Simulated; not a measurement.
# AlCl2HSe: one molecule under many settings, part 2 of 2

Gaussian basis; the settings change from run to run.

## 7. B97/def2-TZVPP

Options: charge +1, multiplicity 2, restricted open-shell orbitals, atoms shaken by 0.15 Å, a point charge of -1.00 e beside it.

File in.yaml:

```yaml
crystal:
  periodic: [false, false, false]
  atoms:
    - {symbol: Cl, position_ang: [-0.907698, -1.272839, 1.408214]}
    - {symbol: Al, position_ang: [0.343130, -0.485862, 0.222639]}
    - {symbol: Cl, position_ang: [2.539611, -1.007195, 0.362447]}
    - {symbol: Se, position_ang: [0.139115, 1.463400, -1.195290]}
    - {symbol: H, position_ang: [-1.552482, 1.309885, -0.820851]}
basis:
  gaussian: {orbitals: def2-TZVPP, point_charges: [{charge: -1.00, position_ang: [5.152, 0.042, 0.219]}]}
total_charge: 1
magnetization: {spin_polarized: false, initial_magnetization: 1}
hamiltonian: {xc: {name: B97}}
```

Command:

```bash
dft run in.yaml --threads 2 --pin off --events-out ev --progress --plain --max-ram 32768MiB --backend cpu
```

Log:

```text
Functional definition: B97
  name "B97"
  cite "Becke, J. Chem. Phys. 107, 8554 (1997) doi:10.1063/1.475007"
  parameter cx = 0.1943
  parameter cx0 = 0.8094
  parameter cx1 = 0.5073
  parameter cx2 = 0.7481
  parameter css0 = 0.1737
  parameter css1 = 2.3487
  parameter css2 = -2.4868
  parameter cos0 = 0.9454
  parameter cos1 = 0.7471
  parameter cos2 = -4.5961
  exchange = spin_sum(e_x_unif_s*poly(b97_u_x, cx0, cx1, cx2)) + cx*exact_x
  correlation = spin_sum(e_c_pw_same_spin*poly(b97_u_same, css0, css1, css2))
      + integral(e_c_pw_opposite_spin*poly(b97_u_opposite, cos0, cos1, cos2))
1382 factors; their error is unknown
mean field evaluation 1: about -96995.3075 eV, gradient 3.7e1 eV
mean field evaluation 2: about -96946.7462 eV, gradient 1.1e2 eV
mean field evaluation 4: about -96995.2177 eV, gradient 2.8e1 eV
mean field evaluation 8: about -96997.0445 eV, gradient 1.8e1 eV
mean field evaluation 16: about -96999.3133 eV, gradient 1.9e-1 eV
mean field evaluation 32: about -96889.8074 eV, gradient 4.0e2 eV
mean field evaluation 64: about -96995.3361 eV, gradient 3.2e1 eV
mean field evaluation 96: about -96998.4221 eV, gradient 2.1e0 eV
mean field -96999.31409538 eV, -3564.6590445089 hartree, gradient 3.3e-6 eV, S^2 0.750000; 8 other end points of the search recorded, 0 dependent functions left out
reference -96999.31411972 eV, -3564.6590454033 hartree; 41, 40 occupied and 147, 148 virtual orbitals, 1382 factors
Total energy: -96999.31411972 eV, -3564.6590454033 hartree
```

Wall time 86 s (2 threads, shared host); peak memory 1.2 GiB.

## 8. B97/aug-cc-pVTZ

This run has multiplicity 3, atoms shaken by 0.08 Å, relativity set to scalar.

File in.yaml:

```yaml
crystal:
  periodic: [false, false, false]
  atoms:
    - {symbol: Cl, position_ang: [-1.136724, -1.343932, 1.162626]}
    - {symbol: Al, position_ang: [0.380771, -0.504620, 0.243708]}
    - {symbol: Cl, position_ang: [2.367818, -1.044684, 0.316929]}
    - {symbol: Se, position_ang: [-0.085232, 1.629222, -1.117273]}
    - {symbol: H, position_ang: [-1.560570, 1.509290, -0.554911]}
basis:
  gaussian: {orbitals: aug-cc-pVTZ}
magnetization: {spin_polarized: true, initial_magnetization: 2}
hamiltonian: {xc: {name: B97}, pseudopotentials: {relativity: scalar}}
output: {forces: true}
```

The command is unchanged.

Log:

```text
Functional definition: B97
  name "B97"
  cite "Becke, J. Chem. Phys. 107, 8554 (1997) doi:10.1063/1.475007"
  parameter cx = 0.1943
  parameter cx0 = 0.8094
  parameter cx1 = 0.5073
  parameter cx2 = 0.7481
  parameter css0 = 0.1737
  parameter css1 = 2.3487
  parameter css2 = -2.4868
  parameter cos0 = 0.9454
  parameter cos1 = 0.7471
  parameter cos2 = -4.5961
  exchange = spin_sum(e_x_unif_s*poly(b97_u_x, cx0, cx1, cx2)) + cx*exact_x
  correlation = spin_sum(e_c_pw_same_spin*poly(b97_u_same, css0, css1, css2))
      + integral(e_c_pw_opposite_spin*poly(b97_u_opposite, cos0, cos1, cos2))
1617 factors; their error is unknown
mean field evaluation 1: about -97677.5581 eV, gradient 1.8e1 eV
mean field evaluation 2: about -97661.8586 eV, gradient 4.2e1 eV
mean field evaluation 4: about -97679.3179 eV, gradient 3.4e0 eV
mean field evaluation 8: about -97679.4585 eV, gradient 1.8e-1 eV
mean field evaluation 16: about -97679.7223 eV, gradient 4.7e-3 eV
mean field evaluation 32: about -97679.7223 eV, gradient 2.1e-5 eV
mean field -97679.72231817 eV, -3589.6635854990 hartree, gradient 1.1e-5 eV, S^2 2.005111; 8 other end points of the search recorded, 0 dependent functions left out
the calculation of the forces begins
reference -97679.72238975 eV, -3589.6635881295 hartree; 42, 40 occupied and 190, 192 virtual orbitals, 1617 factors
Total energy: -97679.72238975 eV, -3589.6635881295 hartree
Relativity: scalar
Atom 0 at    -1.136724    -1.343932     1.162626 Å, force    -2.894168    -1.646218     2.104869 eV/Å
Atom 1 at     0.380771    -0.504620     0.243708 Å, force     1.507844     0.421204    -1.505640 eV/Å
Atom 2 at     2.367818    -1.044684     0.316929 Å, force     1.561680    -0.358847     0.265019 eV/Å
Atom 3 at    -0.085232     1.629222    -1.117273 Å, force    -2.325429     1.520595    -0.072972 eV/Å
Atom 4 at    -1.560570     1.509290    -0.554911 Å, force     2.150073     0.063266    -0.791276 eV/Å
Dipole moment:    -0.299455     0.640099    -0.279210 e Å
```

Run time: 68 s. Hardware: 2 threads, shared host; peak memory 1.4 GiB.

Largest force 3.939 eV/Å, dipole 3.65 D, ⟨S²⟩ 2.005.

## 9. B3LYP/def2-SVP

Set apart from the defaults: charge +1, multiplicity 2.

File in.yaml:

```yaml
crystal:
  periodic: [false, false, false]
  atoms:
    - {symbol: Cl, position_ang: [-1.129102, -1.388582, 1.240079]}
    - {symbol: Al, position_ang: [0.378774, -0.407396, 0.195226]}
    - {symbol: Cl, position_ang: [2.327249, -1.125361, 0.281040]}
    - {symbol: Se, position_ang: [-0.051812, 1.460302, -1.058798]}
    - {symbol: H, position_ang: [-1.475208, 1.387438, -0.698949]}
basis:
  gaussian: {orbitals: def2-SVP}
total_charge: 1
magnetization: {spin_polarized: true, initial_magnetization: 1}
hamiltonian: {xc: {name: B3LYP}}
```

Same command.

Log:

```text
Functional definition: B3LYP
  name "B3LYP"
  cite "Stephens, Devlin, Chabalowski & Frisch, J. Phys. Chem. 98, 11623 (1994) doi:10.1021/j100096a001"
  cite "Becke, Phys. Rev. A 38, 3098 (1988) doi:10.1103/PhysRevA.38.3098"
  cite "Lee, Yang & Parr, Phys. Rev. B 37, 785 (1988) doi:10.1103/PhysRevB.37.785"
  cite "Vosko, Wilk & Nusair, Can. J. Phys. 58, 1200 (1980) doi:10.1139/p80-159"
  parameter a0 = 0.2
  parameter ax = 0.72
  parameter ac = 0.81
  exchange = (1 - a0 - ax)*slater_x + ax*b88_x + a0*exact_x
  correlation = (1 - ac)*vwn_rpa_c + ac*lyp_c
835 factors; integrals over basis functions are off by at most 1.1e-3 eV
mean field evaluation 1: about -96984.4685 eV, gradient 2.3e1 eV
mean field evaluation 2: about -96973.8699 eV, gradient 4.4e1 eV
mean field evaluation 4: about -96987.4434 eV, gradient 2.7e0 eV
mean field evaluation 8: about -96987.5758 eV, gradient 3.6e-1 eV
mean field evaluation 16: about -96987.5770 eV, gradient 1.0e-3 eV
mean field evaluation 32: about -96984.0926 eV, gradient 1.6e1 eV
mean field evaluation 64: about -96987.2250 eV, gradient 2.2e0 eV
mean field -96987.57697801 eV, -3564.2277134011 hartree, gradient 1.1e-5 eV, S^2 0.753056; 9 other end points of the search recorded, 0 dependent functions left out
reference -96987.57721405 eV, -3564.2277220752 hartree; 41, 40 occupied and 50, 51 virtual orbitals, 835 factors
Total energy: -96987.57721405 eV, -3564.2277220752 hartree
```

It took 9 s on 2 threads, shared host; peak memory 0.34 GiB.

⟨S²⟩ 0.753.

## 10. wB97X/def2-mTZVP

Set apart from the defaults: atoms shaken by 0.15 Å.

File in.yaml:

```yaml
crystal:
  periodic: [false, false, false]
  atoms:
    - {symbol: Cl, position_ang: [-1.150735, -1.257750, 1.227351]}
    - {symbol: Al, position_ang: [0.423029, -0.572794, 0.131139]}
    - {symbol: Cl, position_ang: [2.242408, -1.082808, 0.240454]}
    - {symbol: Se, position_ang: [-0.055684, 1.339969, -1.035644]}
    - {symbol: H, position_ang: [-1.302224, 1.492906, -0.661296]}
basis:
  gaussian: {orbitals: def2-mTZVP}
hamiltonian: {xc: {name: wB97X}}
output: {forces: true}
```

The command is unchanged.

Log:

```text
Functional definition: wB97X
  name "wB97X"
  cite "Chai & Head-Gordon, J. Chem. Phys. 128, 084106 (2008) doi:10.1063/1.2834918"
  cite "Becke, J. Chem. Phys. 107, 8554 (1997) doi:10.1063/1.475007"
  parameter omega = 0.3/bohr
  parameter cx = 0.157706
  parameter cx1 = 0.726479
  parameter cx2 = 1.04760
  parameter cx3 = -5.70635
  parameter cx4 = 13.2794
  parameter css1 = -4.33879
  parameter css2 = 18.2308
  parameter css3 = -31.7430
  parameter css4 = 17.2901
  parameter cos1 = 2.37031
  parameter cos2 = -11.3995
  parameter cos3 = 6.58405
  parameter cos4 = -3.78132
  # The coefficients of nought are those of the uniform gas.
  exchange = spin_sum(e_x_unif_sr(omega)*poly(b97_u_x, 1 - cx, cx1, cx2, cx3, cx4)) + cx*exact_x_sr(omega)
      + exact_x_lr(omega)
  correlation = spin_sum(e_c_pw_same_spin*poly(b97_u_same, 1, css1, css2, css3, css4))
      + integral(e_c_pw_opposite_spin*poly(b97_u_opposite, 1, cos1, cos2, cos3, cos4))
925 factors; integrals over basis functions are off by at most 1.1e-3 eV
249 factors; integrals over basis functions are off by at most 5.0e-6 eV
mean field evaluation 1: about -97012.2271 eV, gradient 1.9e1 eV
mean field evaluation 2: about -97013.0407 eV, gradient 1.2e1 eV
mean field evaluation 4: about -97013.3399 eV, gradient 5.1e-1 eV
mean field evaluation 8: about -97013.3862 eV, gradient 5.6e-2 eV
mean field evaluation 16: about -97013.3862 eV, gradient 2.5e-5 eV
mean field -97013.38620920 eV, -3565.1761851533 hartree, gradient 2.5e-5 eV, S^2 0.000000; 0 other end points of the search recorded, 0 dependent functions left out
the calculation of the forces begins
reference -97013.38617922 eV, -3565.1761840515 hartree; 41, 41 occupied and 64, 64 virtual orbitals, 925 factors
Total energy: -97013.38617922 eV, -3565.1761840515 hartree
Atom 0 at    -1.150735    -1.257750     1.227351 Å, force    -0.650853    -0.666520     0.587399 eV/Å
Atom 1 at     0.423029    -0.572794     0.131139 Å, force    -4.145275     2.212855    -0.594687 eV/Å
Atom 2 at     2.242408    -1.082808     0.240454 Å, force     4.631402    -1.592172     0.273533 eV/Å
Atom 3 at    -0.055684     1.339969    -1.035644 Å, force     5.040811    -0.336953    -1.810866 eV/Å
Atom 4 at    -1.302224     1.492906    -0.661296 Å, force    -4.876085     0.382789     1.544621 eV/Å
Dipole moment:    -0.001704    -0.116500    -0.032580 e Å
```

Wall time 5.5 s (2 threads, shared host); peak memory 0.32 GiB.

Largest force 5.367 eV/Å, dipole 0.58 D.

## 11. All runs side by side

```tsv
level	charge	multiplicity	geometry	functions	energy (eV)	time
SVWN5/6-31G*	-1	2	relaxed	94	-96801.909	6.5 s
SPW92/def2-mTZVP	0	1	relaxed	105	-96810.865	1.8 s
SVWN5/STO-3G	0	1	relaxed	46	-95724.628	1.1 s
wB97/cc-pVDZ	0	1	relaxed	86	-97016.230	5.5 s
PBE0/def2-mTZVPP	1	2	relaxed	117	-96984.969	14 s
B97/def2-TZVPP	1	2	shaken, point charge	188	-96999.314	86 s
B97/aug-cc-pVTZ	0	3	shaken	232	-97679.722	68 s
B3LYP/def2-SVP	1	2	relaxed	91	-96987.577	9 s
wB97X/def2-mTZVP	0	1	shaken	105	-97013.386	5.5 s
```

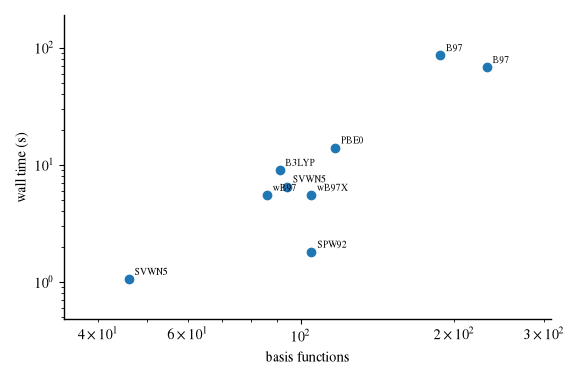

Wall time against the number of basis functions (shared host).

## 12. Outcome

The summary covers parts 1 to 2.

```
                                         quantity                 value
                                             runs                     9
                                         quickest   SVWN5/STO-3G, 1.1 s
                                          slowest  B97/def2-TZVPP, 86 s
spread of total energies, same state and geometry             1291.6 eV
                  dipole, same state and geometry        1.25 to 1.93 D
```

Run time spans a factor of 81, from SVWN5/STO-3G to B97/def2-TZVPP. The jobs differ in tasks and options as well as level. The totals spread over 1292 eV; they can't be compared across methods or bases. At the PBE0-D4/def2-TZVP geometry and in the same state, runs without warnings or point charges leave forces up to 1.33 eV/Å (SVWN5/STO-3G), against 5.4 eV/Å where the atoms were moved. At that geometry and state the dipole changes by 55 % between the lowest and highest value.
